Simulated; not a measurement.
**Geometry relaxation of FeSe2 (part 1 of 3)**

FeSe2 (6 atoms in the cell), computed with DFT r2SCAN + D3(BJ) with three-body term, scalar-relativistic, plane waves, PAW, spin-polarised.

The structure derives from an entry of the Crystallography Open Database. It belongs to a series of runs on one base structure; here: volume 16.313 Å³/atom.

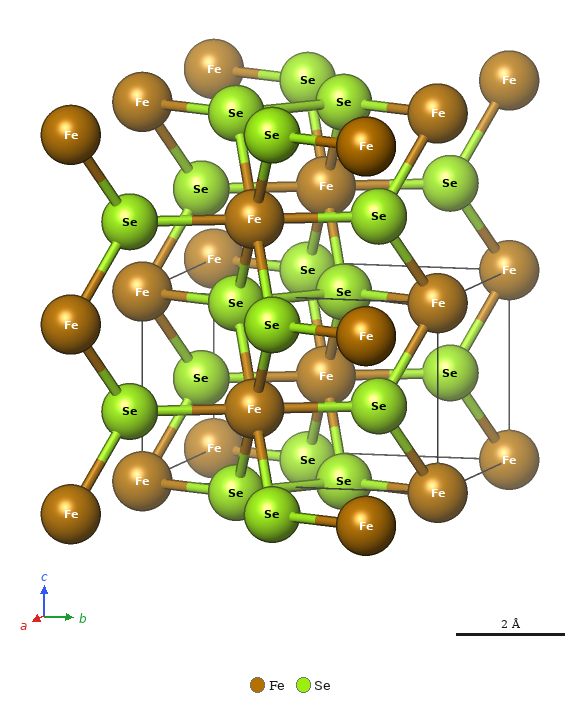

Fig. 1: The starting structure (ball-and-stick view of the cell of the calculation, repeated 2 × 1 × 2, seen slightly off an axis). An atom can appear more than once, as a periodic image.

The input:
```yaml
crystal:
  lattice:
    - [4.7692411645, 1.989e-07, 0.0]
    - [2.392e-07, 5.7429737523, 0.0]
    - [0.0, 0.0, 3.573487053]
  atoms:
    - { symbol: Fe, position: [0.0, 0.0, 0.0], spin: 0.05 }
    - { symbol: Fe, position: [0.5, 0.5, 0.5], spin: -0.05 }
    - { symbol: Se, position: [0.2134164654, 0.3697986608, 0.0] }
    - { symbol: Se, position: [0.7865835346, 0.6302013392, 0.0] }
    - { symbol: Se, position: [0.7134164302, 0.1302013837, 0.5] }
    - { symbol: Se, position: [0.2865835698, 0.8697986163, 0.5] }
basis:
  ecutwfc: 500
  ecutrho_ratio: 4
kpoints:
  mp_grid: { grid: [6, 4, 6] }
hamiltonian:
  xc: r2scan
  dispersion: d3bjatm
scf:
  occupations: { method: gaussian, width: 0.05 }
output:
  forces: true
  stress: true
  eigenvalues: true
  populations: true
magnetization:
  spin_polarized: true
relax:
  f_tol: 0.01
  max_steps: 40
  cell: { stress_tol: 0.1, fix: [volume] }
```

Run on 4 threads of Arm Neoverse V1, 24 GiB of memory available, shared host.

Command:
```bash
dft run input.yaml --threads 4 --pin off --max-ram 8192MiB --backend cpu --events-out ev --progress --plain --runs-dir out
```

Output:
```
Engine: dft, aarch64-unknown-linux-gnu
Pseudopotentials: kind: paw
Pseudopotential: Fe, paw, valence charge 16, recommended cutoff 500 eV (meta_gga), Fe.paw
Pseudopotential: Se, paw, valence charge 16, recommended cutoff 500 eV (meta_gga), Se.paw
Functional definition: r2SCAN
  parameter k0 = 0.174
  parameter k1 = 0.065
  parameter a1 = 4.9479
  exchange = r2scan_x(k0 = k0, k1 = k1, a1 = a1)
  correlation = r2scan_c
Crystal: 6 atoms, lattice volume = 97.876 Å³
Basis set: ecut = 500 eV, 2481 PW (Γ), exchange–correlation on 144×180×108 points (64 copies of the dense FFT grid, shifted against one another)
Bands: 58, of which v1, the nominal top of the filled ones, is band 48 counted from 1 (47 counted from 0)
Symmetry: 4 space group operations
Space group: P2/m (ITA 10), of the structure as read, at distance tolerance 4.6e-5 Å
Magnetic group: BNS 58.397 (UNI 495), of the structure as read, at distance tolerance 4.6e-5 Å
k-points: 56 of 144
Non-local potential: Fe, projectors of the file, l = 0: 3, l = 1: 2, l = 2: 3, l = 3: 1
Non-local potential: Se, projectors of the file, l = 0: 2, l = 1: 2, l = 2: 3, l = 3: 1
PAW form: soft (Blöchl's): semilocal exchange-correlation on the pseudo side does not see the compensation charge
PAW frozen core: Fe, regenerated for the run's functional (the file was generated under x = pbe(κ = 0.804, μ = 0.2195149727645171), c = pbe(β = 0.06672455060314922))
PAW frozen core: Se, regenerated for the run's functional (the file was generated under x = pbe(κ = 0.804, μ = 0.2195149727645171), c = pbe(β = 0.06672455060314922))
PAW one-centre angular grid: Fe, 590 points (default); XC on 160 Gauss nodes
PAW one-centre angular grid: Se, 590 points (default); XC on 160 Gauss nodes
Initial density: superposition of atomic densities (chi_scale 0.1, normalization cell, long waves kept (reshape's long-wave potential 0.00 eV rms))
Starting moments: Σ|m| = 0.1 μB on 2 of 6 sites
Starting magnetic order: altermagnet, d-wave, planar spin-momentum locking; spin-degenerate planes through Γ normal to [0 1 0], [1 0 0] of the run's lattice
Initial wavefunctions: pseudopotential atomic-orbital guess
Functional: x = r2scan, c = r2scan; τ floored in thin density (d = 2e-4 eV/Å³)
SCF iter   1: F=—  HF=-30882.327427 eV  |F-HF|=—  |Δ(HF+E_count)|=         —  Δρ=4.85e-2 (↑4.85e-2 ↓4.85e-2)  dr2=1.20e1  dr2_τ=6.20e-2  dr2_m=1.16e-4  M=0.000 μB ∫|m|=0.097 μB  β_m=0.30  ethr=3.10e-3  ⟨swp⟩=5.8  Hψ=20724  notcnv=0  defer=29
Mixer restart at iter 1: flushing history
preconditioner: auto → Resta (q_TF=auto, 2.720 Å⁻¹)  ε∞=7.5  [insulator: Δε(μ)=0.417 eV  Ē_g=9.297 eV  σ=0.050 eV  W_gap=1.00  n_scr=34 (ndim 8)  ℏωp=23.7 eV  f_vac=0.000  D(μ)=0.00/eV (n_scr^D=0)  ε∞_Penn≈7.5]
spin=Collinear: Resta preconditioning applied to the charge; magnetization (m = ρ↑ − ρ↓) channel mixes plain (no charge-response kernel on spin).
SCF iter   2: F=—  HF=-30885.627830 eV  |F-HF|=—  |Δ(HF+E_count)|=    3.30e0  Δρ=3.06e-2 (↑3.06e-2 ↓3.06e-2)  dr2=4.36e0  dr2_τ=1.47e-2  dr2_m=1.71e-4  M=0.000 μB ∫|m|=0.091 μB  β_m=0.30  ethr=3.10e-3  ⟨swp⟩=2.9  Hψ=10003  notcnv=0  defer=444  κ⁻¹=1.0e0(r=1)
SCF iter   3: F=—  HF=-30887.113943 eV  |F-HF|=—  |Δ(HF+E_count)|=    1.49e0  Δρ=1.75e-2 (↑1.75e-2 ↓1.75e-2)  dr2=1.32e0  dr2_τ=5.53e-3  dr2_m=2.30e-4  M=0.000 μB ∫|m|=0.079 μB  β_m=0.30  ethr=3.10e-3  ⟨swp⟩=2.0  Hψ=8678  notcnv=0  defer=444  κ⁻¹=4.1e-2(r=2)
SCF iter   4: F=—  HF=-30886.583989 eV  |F-HF|=—  |Δ(HF+E_count)|=   5.30e-1  Δρ=8.83e-3 (↑8.83e-3 ↓8.81e-3)  dr2=1.56e-1  dr2_τ=3.15e-3  dr2_m=1.96e-4  M=0.000 μB ∫|m|=0.061 μB  β_m=0.30  ethr=1.38e-3  ⟨swp⟩=3.0  Hψ=10348  notcnv=0  defer=440  κ⁻¹=2.3e-3(r=3)
SCF iter   5: F=—  HF=-30886.992237 eV  |F-HF|=—  |Δ(HF+E_count)|=         —  Δρ=4.02e-3 (↑4.00e-3 ↓4.02e-3)  dr2=4.30e-2  dr2_τ=6.60e-4  dr2_m=4.77e-4  M=0.000 μB ∫|m|=0.040 μB  β_m=0.30  ethr=1.62e-4  ⟨swp⟩=3.0  Hψ=13692  notcnv=0  defer=440
Mixer restart at iter 5: flushing history
SCF iter   6: F=—  HF=-30887.041972 eV  |F-HF|=—  |Δ(HF+E_count)|=   4.97e-2  Δρ=3.66e-3 (↑3.66e-3 ↓3.66e-3)  dr2=4.24e-2  dr2_τ=4.20e-4  dr2_m=3.49e-4  M=0.000 μB ∫|m|=0.035 μB  β_m=0.30  ethr=4.48e-5  ⟨swp⟩=2.0  Hψ=7139  notcnv=0  defer=440  κ⁻¹=1.0e0(r=1)
SCF iter   7: F=—  HF=-30887.071210 eV  |F-HF|=—  |Δ(HF+E_count)|=   2.92e-2  Δρ=2.93e-3 (↑2.93e-3 ↓2.93e-3)  dr2=2.98e-2  dr2_τ=2.81e-4  dr2_m=2.66e-4  M=0.000 μB ∫|m|=0.031 μB  β_m=0.30  ethr=4.41e-5  ⟨swp⟩=2.0  Hψ=7164  notcnv=0  defer=440  κ⁻¹=6.9e-1(r=2)
SCF iter   8: F=—  HF=-30887.108108 eV  |F-HF|=—  |Δ(HF+E_count)|=   3.69e-2  Δρ=7.61e-4 (↑7.61e-4 ↓7.59e-4)  dr2=1.42e-3  dr2_τ=1.65e-5  dr2_m=5.07e-5  M=0.000 μB ∫|m|=0.018 μB  β_m=0.30  ethr=3.10e-5  ⟨swp⟩=2.0  Hψ=9104  notcnv=0  defer=440  κ⁻¹=6.0e-4(r=3)
SCF iter   9: F=—  HF=-30887.108072 eV  |F-HF|=—  |Δ(HF+E_count)|=   3.65e-5  Δρ=3.30e-4 (↑3.24e-4 ↓3.30e-4)  dr2=1.40e-4  dr2_τ=2.72e-6  dr2_m=2.54e-5  M=0.000 μB ∫|m|=0.011 μB  β_m=0.30  ethr=1.48e-6  ⟨swp⟩=2.0  Hψ=13108  notcnv=0  defer=440  κ⁻¹=1.5e-4(r=4)
SCF iter  10: F=—  HF=-30887.108205 eV  |F-HF|=—  |Δ(HF+E_count)|=   1.34e-4  Δρ=3.22e-4 (↑3.22e-4 ↓3.22e-4)  dr2=3.12e-4  dr2_τ=1.26e-6  dr2_m=1.29e-5  M=0.000 μB ∫|m|=0.008 μB  β_m=0.30  ethr=1.46e-7  ⟨swp⟩=2.0  Hψ=11872  notcnv=0  defer=440  κ⁻¹=1.2e-4(r=5)
SCF iter  11: F=—  HF=-30887.108300 eV  |F-HF|=—  |Δ(HF+E_count)|=   9.43e-5  Δρ=8.56e-5 (↑8.34e-5 ↓8.56e-5)  dr2=3.60e-6  dr2_τ=1.47e-7  dr2_m=5.15e-6  M=0.000 μB ∫|m|=0.005 μB  β_m=0.30  ethr=1.46e-7  ⟨swp⟩=2.0  Hψ=8481  notcnv=0  defer=440  κ⁻¹=8.2e-5(r=6)
SCF iter  12: F=—  HF=-30887.108303 eV  |F-HF|=—  |Δ(HF+E_count)|=   3.34e-6  Δρ=9.29e-5 (↑9.29e-5 ↓9.19e-5)  dr2=1.96e-5  dr2_τ=7.30e-8  dr2_m=1.29e-6  M=0.000 μB ∫|m|=0.003 μB  β_m=0.30  ethr=3.75e-9  ⟨swp⟩=2.1  Hψ=11880  notcnv=0  defer=440  κ⁻¹=7.1e-6(r=7)
SCF iter  13: F=—  HF=-30887.108308 eV  |F-HF|=—  |Δ(HF+E_count)|=   5.40e-6  Δρ=6.09e-5 (↑5.97e-5 ↓6.09e-5)  dr2=1.23e-5  dr2_τ=3.11e-8  dr2_m=2.59e-7  M=0.000 μB ∫|m|=0.002 μB  β_m=0.30  ethr=3.75e-9  ⟨swp⟩=2.0  Hψ=11872  notcnv=0  defer=440  κ⁻¹=2.0e-6(r=8)
SCF iter  14: F=—  HF=-30887.108306 eV  |F-HF|=—  |Δ(HF+E_count)|=   2.31e-6  Δρ=1.77e-5 (↑1.72e-5 ↓1.77e-5)  dr2=4.34e-7  dr2_τ=6.82e-9  dr2_m=1.41e-7  M=0.000 μB ∫|m|=0.001 μB  β_m=0.30  ethr=3.75e-9  ⟨swp⟩=2.0  Hψ=8247  notcnv=0  defer=440  κ⁻¹=4.3e-7(r=8)
SCF iter  15: F=—  HF=-30887.108306 eV  |F-HF|=—  |Δ(HF+E_count)|=   7.43e-9  Δρ=1.08e-5 (↑1.08e-5 ↓9.98e-6)  dr2=2.01e-7  dr2_τ=1.07e-9  dr2_m=2.49e-8  M=0.000 μB ∫|m|=0.001 μB  β_m=0.30  ethr=4.52e-10  ⟨swp⟩=2.0  Hψ=11872  notcnv=0  defer=440  κ⁻¹=2.1e-7(r=8)
SCF iter  16: F=—  HF=-30887.108306 eV  |F-HF|=—  |Δ(HF+E_count)|=   2.44e-7  Δρ=9.31e-6 (↑9.26e-6 ↓9.31e-6)  dr2=2.61e-7  dr2_τ=8.28e-10  dr2_m=7.01e-9  M=0.000 μB ∫|m|=0.000 μB  β_m=0.30  ethr=2.09e-10  ⟨swp⟩=2.0  Hψ=11872  notcnv=0  defer=440  κ⁻¹=1.1e-6(r=8)
SCF iter  17: F=—  HF=-30887.108306 eV  |F-HF|=—  |Δ(HF+E_count)|=   8.19e-8  Δρ=5.43e-6 (↑5.43e-6 ↓5.41e-6)  dr2=8.54e-8  dr2_τ=2.48e-10  dr2_m=3.41e-9  M=0.000 μB ∫|m|=0.000 μB  β_m=0.30  ethr=2.09e-10  ⟨swp⟩=1.2  Hψ=6525  notcnv=0  defer=440  κ⁻¹=1.6e-6(r=8)
SCF iter  18: F=—  HF=-30887.108306 eV  |F-HF|=—  |Δ(HF+E_count)|=   2.65e-8  Δρ=1.85e-6 (↑1.82e-6 ↓1.85e-6)  dr2=1.14e-8  dr2_τ=3.71e-11  dr2_m=5.24e-10  M=0.000 μB ∫|m|=0.000 μB  β_m=0.30  ethr=8.90e-11  ⟨swp⟩=2.1  Hψ=10441  notcnv=0  defer=440  κ⁻¹=1.0e-7(r=8)
SCF iter  19: F=-30887.108306 eV  HF=-30887.108306 eV  |F-HF|=5.80e-8  |Δ(HF+E_count)|=   4.42e-9  Δρ=3.45e-6 (↑3.44e-6 ↓3.45e-6)  dr2=5.42e-8  dr2_τ=2.13e-10  dr2_m=4.71e-11  M=0.000 μB ∫|m|=0.000 μB  ethr=1.19e-11  ⟨swp⟩=7.9  Hψ=24903  notcnv=0
WARN: the starting moments were not kept: the SCF closed with an absolute magnetisation of 3.8e-5 μB, where they sum to 0.1 μB in size (2 sites). That is at most 0.1 of that sum. Measured as dr2_m measures the in/out step, that magnetisation stands 3.4e-10 eV from none, at or under the dr2_threshold of 1.0e-7 eV: it is no larger than a step whose dr2_m would equal this threshold. The system may hold no moment; this SCF shows only that its start led to no more than that. To try another start: raise the starting moments (crystal.atoms[].spin, magnetization.per_species, magnetization.initial_magnetization, or on a non-collinear deck that types none of these the spinor_matrix: blocks that start its atoms; where the total moment is fixed, keep their sum and leave initial_magnetization as it is; typed ones take the place of any that the run laid by itself, positive ones on a crystal's lanthanoids without a Hubbard term where scf.initial_density.shell_occupations: [] is typed) or, if the notice of its spin-set hold's release reads "site moments contracting" or "site moments show no strong build", lengthen the hold (scf.mixing.spin_hold: { on: { confirm: 4 } }). Each may lead to a state that holds a moment. A second SCF, from the converged charge density, with the starting moments and any scf.initial_density.shell_occupations laid on it anew, would have followed, and was not run: the deck does not ask for one (magnetization.retry_lost_moments is false, the default). To let it run, set magnetization.retry_lost_moments: true and run the deck again, where that key's refused combinations let it; where memory then withholds it, that run's warning says so.
SCF 1 converged in 19 iterations: F = -30887.108306 eV  dr2 = 5.42e-8
  greatest PAW one-centre occupation: 1.002 electrons in one spin orbital (limit 2), on the Fe atom at site 0 (counted from 0), in its partial waves of l = 1
relax step   1: F+E_penalty+E_count = -30887.10830604 eV  Δ(F+E_penalty+E_count) = +0.000e0 eV  max|allowed force component| = 1.420e-2 eV/Å  Δτ_max = 0.0000 Å  P = -0.307 GPa  Ω = 97.876 Å³  fix = [volume]  reactions: volume -0.307 GPa  (19 SCF iters, dr2 threshold 1.00e-7 eV, accepted)
Initial density: handed on by an earlier stage of this run
Starting moments: Σ|m| = 0.1 μB on 2 of 6 sites; this step starts from the density that it was given
Initial wavefunctions: those handed on with the density
iter 1 solved again at ethr=3.39e-8 eV; its pass at ethr=3.10e-3 eV (dr2=3.26e-5 eV) is discarded
SCF iter   1: F=—  HF=-30887.108208 eV  |F-HF|=—  |Δ(HF+E_count)|=         —  Δρ=1.32e-4 (↑1.32e-4 ↓1.32e-4)  dr2=3.71e-5  dr2_τ=1.69e-5  dr2_m=2.73e-9  M=0.000 μB ∫|m|=0.000 μB  β_m=0.30  ethr=3.39e-8  ⟨swp⟩=2.0  Hψ=25938  notcnv=0
preconditioner: auto → Resta (q_TF=auto, 2.720 Å⁻¹)  ε∞=7.3  [insulator: Δε(μ)=0.812 eV  Ē_g=9.490 eV  σ=0.050 eV  W_gap=1.00  n_scr=34 (ndim 8)  ℏωp=23.7 eV  f_vac=0.010  D(μ)=0.00/eV (n_scr^D=0)  ε∞_Penn≈7.3]
spin=Collinear: Resta preconditioning applied to the charge; magnetization (m = ρ↑ − ρ↓) channel mixes plain (no charge-response kernel on spin).
SCF iter   2: F=—  HF=-30887.108261 eV  |F-HF|=—  |Δ(HF+E_count)|=   5.28e-5  Δρ=9.62e-5 (↑9.62e-5 ↓9.62e-5)  dr2=1.88e-5  dr2_τ=1.37e-7  dr2_m=1.53e-9  M=0.000 μB ∫|m|=0.000 μB  β_m=0.30  ethr=3.39e-8  ⟨swp⟩=2.0  Hψ=8732  notcnv=0  κ⁻¹=1.0e0(r=1)
SCF iter   3: F=—  HF=-30887.108262 eV  |F-HF|=—  |Δ(HF+E_count)|=   1.00e-6  Δρ=4.35e-5 (↑4.35e-5 ↓4.35e-5)  dr2=3.95e-6  dr2_τ=3.85e-8  dr2_m=3.25e-10  M=0.000 μB ∫|m|=0.000 μB  β_m=0.30  ethr=1.96e-8  ⟨swp⟩=2.0  Hψ=7603  notcnv=0  κ⁻¹=2.3e-1(r=2)
SCF iter   4: F=—  HF=-30887.108263 eV  |F-HF|=—  |Δ(HF+E_count)|=   7.51e-7  Δρ=1.25e-5 (↑1.25e-5 ↓1.25e-5)  dr2=3.31e-7  dr2_τ=1.79e-9  dr2_m=1.89e-11  M=0.000 μB ∫|m|=0.000 μB  β_m=0.30  ethr=4.11e-9  ⟨swp⟩=3.0  Hψ=12514  notcnv=0  κ⁻¹=2.6e-3(r=3)
SCF iter   5: F=—  HF=-30887.108263 eV  |F-HF|=—  |Δ(HF+E_count)|=   2.28e-7  Δρ=6.64e-6 (↑6.64e-6 ↓6.64e-6)  dr2=9.51e-8  dr2_τ=8.60e-10  dr2_m=8.58e-12  M=0.000 μB ∫|m|=0.000 μB  β_m=0.30  ethr=3.44e-10  ⟨swp⟩=2.0  Hψ=8234  notcnv=0  κ⁻¹=8.3e-4(r=4)
SCF iter   6: F=—  HF=-30887.108263 eV  |F-HF|=—  |Δ(HF+E_count)|=   3.69e-8  Δρ=2.02e-6 (↑2.02e-6 ↓2.02e-6)  dr2=8.67e-9  dr2_τ=1.75e-10  dr2_m=3.49e-12  M=0.000 μB ∫|m|=0.000 μB  β_m=0.30  ethr=9.90e-11  ⟨swp⟩=2.0  Hψ=11872  notcnv=0  κ⁻¹=1.1e-4(r=5)
SCF iter   7: F=—  HF=-30887.108263 eV  |F-HF|=—  |Δ(HF+E_count)|=   8.19e-9  Δρ=2.12e-6 (↑2.11e-6 ↓2.12e-6)  dr2=1.37e-8  dr2_τ=8.13e-11  dr2_m=1.46e-12  M=0.000 μB ∫|m|=0.000 μB  β_m=0.30  ethr=9.03e-12  ⟨swp⟩=2.0  Hψ=8360  notcnv=0  κ⁻¹=1.7e-5(r=6)
SCF iter   8: F=-30887.108263 eV  HF=-30887.108263 eV  |F-HF|=3.43e-9  |Δ(HF+E_count)|=   4.64e-9  Δρ=9.71e-7 (↑9.64e-7 ↓9.71e-7)  dr2=4.22e-9  dr2_τ=1.23e-11  dr2_m=7.83e-13  M=0.000 μB ∫|m|=0.000 μB  ethr=9.03e-12  ⟨swp⟩=2.8  Hψ=20164  notcnv=0
the starting moments were not kept: the SCF closed with an absolute magnetisation of 5.2e-6 μB, where they sum to 0.1 μB in size (2 sites). That is at most 0.1 of that sum. Measured as dr2_m measures the in/out step, that magnetisation stands 9.0e-12 eV from none, at or under the dr2_threshold of 1.3e-8 eV: it is no larger than a step whose dr2_m would equal this threshold.
SCF 2 converged in 8 iterations: F = -30887.108263 eV  dr2 = 4.22e-9
relax step   2: F+E_penalty+E_count = -30887.10826306 eV  Δ(F+E_penalty+E_count) = +4.298e-5 eV  max|allowed force component| = 7.430e-3 eV/Å  Δτ_max = 0.0019 Å  P = -0.326 GPa  Ω = 97.876 Å³  energy of the carried Pulay correction = +1.969e-15 eV  fix = [volume]  (8 SCF iters, dr2 threshold 1.26e-8 eV, rejected (line search))
iter 1 solved again at ethr=1.30e-8 eV; its pass at ethr=3.10e-3 eV (dr2=1.25e-5 eV) is discarded
```

The run behind this (6 atoms in its input) took 2.4 min (wall time) on 4 threads of Arm Neoverse V1. The machine was shared with other jobs. The program was a development build.
